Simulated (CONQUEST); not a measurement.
Run report: TaO₂, molecular dynamics (part 1 of 2)

TaO₂ (6 atoms in the cell), computed with Kohn-Sham DFT of a periodic cell, LDA, PseudoDojo NC PBEsol, spin-polarised (CONQUEST 1.3).

The structure derives from a Materials Project entry. It belongs to a series of runs on one base structure; here: atoms moved at random by about 0.15 A.

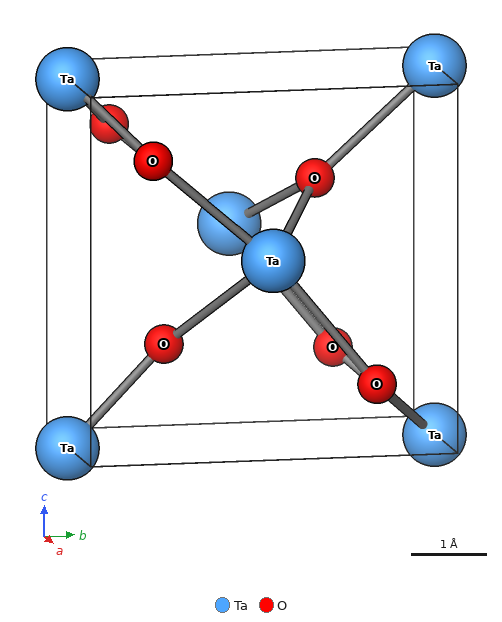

*The structure as given in the input (ball-and-stick view of the cell of the calculation, seen slightly off an axis).*

Input:
```
IO.Title TaO2
IO.Coordinates coords.dat
IO.FractionalAtomicCoords T
IO.Iprint 2
IO.Iprint_init 1
General.NumberOfSpecies 3
General.PseudopotentialType hamann
General.FunctionalType 3
General.DifferentFunctional T
AtomMove.TypeOfRun md
Grid.GridCutoff 120
DM.SolutionMethod diagon
Diag.MPMesh T
Diag.GammaCentred T
Diag.MPMeshX 6
Diag.MPMeshY 4
Diag.MPMeshZ 4
Diag.kT 0.00367493
minE.SCTolerance 1e-5
SC.MaxIters 100
IO.AtomChargeOutput T
Spin.SpinPolarised T
Spin.FixSpin F
SC.LinearMixingFactor 0.3
SC.MaxPulay 8
AtomMove.NumSteps 15
AtomMove.WriteExtXYZ T
AtomMove.OutputFreq 1
AtomMove.WriteXSF F
AtomMove.IonTemperature 300
AtomMove.Timestep 2
MD.Ensemble nve
General.RNGSeed 915
%block ChemicalSpeciesLabel
1 180.950 Ta_1
2 180.950 Ta_2
3 16.000 O
%endblock
%block Ta_1
Atom.SpinNeUp 6.7500
Atom.SpinNeDn 6.2500
%endblock
%block Ta_2
Atom.SpinNeUp 6.3750
Atom.SpinNeDn 6.6250
%endblock
%block O
Atom.SpinNeUp 3.0000
Atom.SpinNeDn 3.0000
%endblock
```

Run on 1 thread of AMD EPYC (Zen 5), 16 GiB of memory available, shared host.

Run as:
```bash
Conquest
```

Output:
```
Simulation cell dimensions:     5.4350 a0 x     9.4621 a0 x     9.4621 a0

      Atomic coordinates (a0)
         Atom         X         Y         Z  Species
            1    5.2649    4.7386    5.0786        1
            2    2.6748    9.4367    9.4559        2
            3    0.1308    7.3509    1.8729        3
            4    5.2024    1.6576    7.7351        3
            5    2.7028    6.3493    6.6970        3
            6    2.7574    2.4437    2.5899        3

         Monkhorst-Pack mesh:   6 x   4 x   4 gamma-centred
        This calculation includes non-local pseudopotentials,
         with a maximum core radius of      7.69991177

    Job title: TaO2
    Job to be run: NVE MD run for    15 steps
      Initial ion temperature:   300.000K

    Ground state search:
      Support functions represented with PAO basis
      1:1 PAO to SF mapping
      Spin-polarised electrons; population difference free
      Solving for the K matrix using diagonalisation
      Using Fermi-Dirac smearing

    Integration grid size:     32 x   48 x   48

    Integration grid spacing:  0.170 a0 x 0.197 a0 x 0.197 a0

    Number of species:  3
    --------------------------------------------------------
    |   #  mass (au)  Charge (e)  SF Rad (a0)  NSF  Label  |
    --------------------------------------------------------
    |   1    180.950      13.000        8.082   10  Ta_1   |
    |   2    180.950      13.000        8.082   10  Ta_2   |
    |   3     16.000       6.000        5.125    4  O      |
    --------------------------------------------------------
          SCF tolerance:                 0.00001000
          SCF iterations:               100

    The functional used will be LSDA PW92

           radial cut-off to be used is taken to be max PAO cut-off radius for this species:    7.699912

           greatest ang. mom. for making density from PAOs:  2

           radial cut-off to be used is taken to be max PAO cut-off radius for this species:    7.699912

           greatest ang. mom. for making density from PAOs:  2

           radial cut-off to be used is taken to be max PAO cut-off radius for this species:    4.856058

           greatest ang. mom. for making density from PAOs:  1
    Minimum blocs/proc is     1152. Maximum blocs/proc is     1152
    set_atom_dens: In set_atomic_density, electrons (spin=1):      25.125000000000
    set_atom_dens: In set_atomic_density, electrons (spin=2):      24.875000000000
 matrix_size & matrix_size_padH =           36          36

    Screened ion int: energy:    -141.931453854238 Ha

    md_run: starting MD run with     15 steps
    init_md: MD ensemble is nve
    init_vel: initial kinetic energy is     300.000 K
    init_thermo: starting
    init_thermo: Thermostat type: none
    init_thermo: Extended system: F
    init_baro:Barostat type:   none
    init_baro:Extended system: F
      PulayMixSC: Starting Pulay mixing, A_up =  0.300 A_dn =  0.300
      PulayMixSC: Spin populations are to be relaxed.
          Harris-Foulkes Energy            :      -196.181549642977359 Ha
          Free Energy (E-TS)               :      -196.186076280105340 Ha
      PulayMixSC: Pulay iteration     1 residual:              0.81939E-02
          Harris-Foulkes Energy            :      -195.925004706866531 Ha
          Free Energy (E-TS)               :      -195.928974126610484 Ha
      PulayMixSC: Pulay iteration     2 residual:              0.18266E-02
          Harris-Foulkes Energy            :      -195.917978771139047 Ha
          Free Energy (E-TS)               :      -195.921853128327427 Ha
      PulayMixSC: Pulay iteration     3 residual:              0.89819E-03
          Harris-Foulkes Energy            :      -195.917269524065546 Ha
          Free Energy (E-TS)               :      -195.921146012666640 Ha
      PulayMixSC: Pulay iteration     4 residual:              0.60043E-03
          Harris-Foulkes Energy            :      -195.917081174063838 Ha
          Free Energy (E-TS)               :      -195.920962762086816 Ha
      PulayMixSC: Pulay iteration     5 residual:              0.27166E-03
          Harris-Foulkes Energy            :      -195.916835475939962 Ha
          Free Energy (E-TS)               :      -195.920709567581014 Ha
      PulayMixSC: Pulay iteration     6 residual:              0.10374E-03
          Harris-Foulkes Energy            :      -195.916846925221165 Ha
          Free Energy (E-TS)               :      -195.920712690204169 Ha
      PulayMixSC: Pulay iteration     7 residual:              0.77070E-04
          Harris-Foulkes Energy            :      -195.916851394750154 Ha
          Free Energy (E-TS)               :      -195.920724150525956 Ha
      PulayMixSC: Pulay iteration     8 residual:              0.40388E-04
          Harris-Foulkes Energy            :      -195.916854875180036 Ha
          Free Energy (E-TS)               :      -195.920723859020995 Ha
      PulayMixSC: Pulay iteration     9 residual:              0.23784E-04
          Harris-Foulkes Energy            :      -195.916854054927597 Ha
          Free Energy (E-TS)               :      -195.920724714212128 Ha
      PulayMixSC: Pulay iteration    10 residual:              0.95883E-05
      PulayMixSC: Reached SCF tolerance of  0.95883E-05 after     10 iterations
      | Number of electrons (u/d)=        25.004822       24.995194
      | GS Energy as E-(1/2)TS   =      -195.918789384569862 Ha
      | Free Energy as E-TS      =      -195.920724714212128 Ha
      |* Harris-Foulkes energy   =      -195.916854054927597 Ha
      |* DFT total energy        =      -195.916853717484514 Ha

      force: Maximum force :        0.14868813(Ha/a0) on atom         1 in z direction
      force: Force Residual:        0.11607059 Ha/a0
      force: Total stress:        -31.33152988     2.99818096     4.07104053 GPa
      force: Average pressure:      8.08743613 GPa

      get_E_and_F: Change in energy during last step of electronic optimisation:  0.82025E-06

    MD step:      0 KE:         0.00855027 Ha IntEnergy:        -195.91685405 Ha TotalEnergy:        -195.90830379 Ha
    Ionic temperature       :    300.00000000 K
    write_md_data: starting

    md_run: iteration     1
    integrate_pt: first call
    update_pos_and_box: starting

    Screened ion int: energy:    -141.932634795078 Ha

      PulayMixSC: Starting Pulay mixing, A_up =  0.300 A_dn =  0.300
      PulayMixSC: Spin populations are to be relaxed.
          Harris-Foulkes Energy            :      -195.918531978980525 Ha
          Free Energy (E-TS)               :      -195.922384427201678 Ha
[... 69 further cycles ...]
      PulayMixSC: Pulay iteration     3 residual:              0.59880E-04
          Harris-Foulkes Energy            :      -195.945363781235329 Ha
          Free Energy (E-TS)               :      -195.946818075168835 Ha
      PulayMixSC: Pulay iteration     4 residual:              0.85320E-05
      PulayMixSC: Reached SCF tolerance of  0.85320E-05 after      4 iterations
      | Number of electrons (u/d)=        25.000007       25.000007
      | GS Energy as E-(1/2)TS   =      -195.946090928202068 Ha
      | Free Energy as E-TS      =      -195.946818075168835 Ha
      |* Harris-Foulkes energy   =      -195.945363781235329 Ha
      |* DFT total energy        =      -195.945363472102173 Ha

      force: Maximum force :        0.08567392(Ha/a0) on atom         5 in z direction
      force: Force Residual:        0.07923497 Ha/a0
      force: Total stress:          6.74655677    -5.69543632    -4.46916173 GPa
      force: Average pressure:      1.13934709 GPa

      get_E_and_F: Change in energy during last step of electronic optimisation:  0.94460E-05
    integrate_pt: second call

    MD step:     13 KE:         0.03306443 Ha IntEnergy:        -195.94536378 Ha TotalEnergy:        -195.91229935 Ha
    Ionic temperature       :   1160.11950592 K
    Maximum force:               0.08567392 Ha/a0
    Force Residual:              0.07923497 Ha/a0
    Energy change:               0.00490533 Ha
    Conserved quantity H'   :   -195.91229935 Ha
    Components of conserved quantity
    Kinetic energy          :      0.03306443 Ha
    Potential energy        :   -195.94536378 Ha

      Simulation cell dimensions:     5.4350 a0 x     9.4621 a0 x     9.4621 a0

      Atomic coordinates (a0)
         Atom         X         Y         Z  Species
            1    5.3089    4.6714    4.8457        1
            2    2.6236    9.4080    0.1104        2
            3    5.2832    7.2666    2.2845        3
            4    0.3148    2.2088    7.2726        3
            5    2.5122    6.7909    7.4747        3
            6    2.7645    2.6235    3.1798        3
    get_T_and_KE: KE:     0.033064 Ha
    get_T_and_KE: T:   1160.118207 K
    get_P_and_stress:  P:     2.472088 GPa
    get_P_and_stress: PV:     0.000000 Ha
    write_md_data: starting

    md_run: iteration    14
    integrate_pt: first call
    update_pos_and_box: starting

    Screened ion int: energy:    -142.115030437698 Ha

      PulayMixSC: Starting Pulay mixing, A_up =  0.300 A_dn =  0.300
      PulayMixSC: Spin populations are to be relaxed.
          Harris-Foulkes Energy            :      -195.945560911096663 Ha
          Free Energy (E-TS)               :      -195.947047181069507 Ha
      PulayMixSC: Pulay iteration     1 residual:              0.13025E-03
          Harris-Foulkes Energy            :      -195.945541041172930 Ha
          Free Energy (E-TS)               :      -195.947009053189305 Ha
      PulayMixSC: Pulay iteration     2 residual:              0.83992E-04
          Harris-Foulkes Energy            :      -195.945520953602909 Ha
          Free Energy (E-TS)               :      -195.946996013473125 Ha
      PulayMixSC: Pulay iteration     3 residual:              0.51623E-04
          Harris-Foulkes Energy            :      -195.945516089449200 Ha
          Free Energy (E-TS)               :      -195.946988607074019 Ha
      PulayMixSC: Pulay iteration     4 residual:              0.70054E-05
      PulayMixSC: Reached SCF tolerance of  0.70054E-05 after      4 iterations
      | Number of electrons (u/d)=        25.000006       25.000006
      | GS Energy as E-(1/2)TS   =      -195.946252348261623 Ha
      | Free Energy as E-TS      =      -195.946988607074019 Ha
      |* Harris-Foulkes energy   =      -195.945516089449200 Ha
      |* DFT total energy        =      -195.945515877811943 Ha

      force: Maximum force :        0.08325272(Ha/a0) on atom         5 in z direction
      force: Force Residual:        0.07738799 Ha/a0
      force: Total stress:          6.29849757    -6.47701354    -4.65024109 GPa
      force: Average pressure:      1.60958569 GPa

      get_E_and_F: Change in energy during last step of electronic optimisation:  0.48642E-05
    integrate_pt: second call

    MD step:     14 KE:         0.03309026 Ha IntEnergy:        -195.94551609 Ha TotalEnergy:        -195.91242583 Ha
    Ionic temperature       :   1161.02545809 K
    Maximum force:               0.08325272 Ha/a0
    Force Residual:              0.07738799 Ha/a0
    Energy change:              -0.00015231 Ha
    Conserved quantity H'   :   -195.91242583 Ha
    Components of conserved quantity
    Kinetic energy          :      0.03309026 Ha
    Potential energy        :   -195.94551609 Ha

      Simulation cell dimensions:     5.4350 a0 x     9.4621 a0 x     9.4621 a0

      Atomic coordinates (a0)
         Atom         X         Y         Z  Species
            1    5.3133    4.6680    4.8234        1
            2    2.6190    9.4092    0.1256        2
            3    5.2748    7.2710    2.3426        3
            4    0.3539    2.2055    7.2957        3
            5    2.5043    6.8087    7.4716        3
            6    2.7432    2.6300    3.1819        3
    get_T_and_KE: KE:     0.033090 Ha
    get_T_and_KE: T:   1161.023946 K
    get_P_and_stress:  P:     2.943367 GPa
    get_P_and_stress: PV:     0.000000 Ha
    write_md_data: starting

    md_run: iteration    15
    integrate_pt: first call
    update_pos_and_box: starting

    Screened ion int: energy:    -142.132960835925 Ha

      PulayMixSC: Starting Pulay mixing, A_up =  0.300 A_dn =  0.300
      PulayMixSC: Spin populations are to be relaxed.
          Harris-Foulkes Energy            :      -195.950188871379794 Ha
          Free Energy (E-TS)               :      -195.951691738221882 Ha
      PulayMixSC: Pulay iteration     1 residual:              0.12946E-03
          Harris-Foulkes Energy            :      -195.950145804766692 Ha
          Free Energy (E-TS)               :      -195.951649543137961 Ha
      PulayMixSC: Pulay iteration     2 residual:              0.88999E-04
          Harris-Foulkes Energy            :      -195.950137014965833 Ha
          Free Energy (E-TS)               :      -195.951633656837345 Ha
      PulayMixSC: Pulay iteration     3 residual:              0.48326E-04
          Harris-Foulkes Energy            :      -195.950127012703177 Ha
          Free Energy (E-TS)               :      -195.951626146598102 Ha
      PulayMixSC: Pulay iteration     4 residual:              0.85763E-05
      PulayMixSC: Reached SCF tolerance of  0.85763E-05 after      4 iterations
      | Number of electrons (u/d)=        25.000008       25.000008
      | GS Energy as E-(1/2)TS   =      -195.950876579650640 Ha
      | Free Energy as E-TS      =      -195.951626146598102 Ha
      |* Harris-Foulkes energy   =      -195.950127012703177 Ha
      |* DFT total energy        =      -195.950126640895434 Ha
```

Run time: the LDA dynamics run behind this took 5.1 min (wall time) on one thread of AMD EPYC 9R45 (Zen 5). The machine was shared with other jobs, which can slow a run.
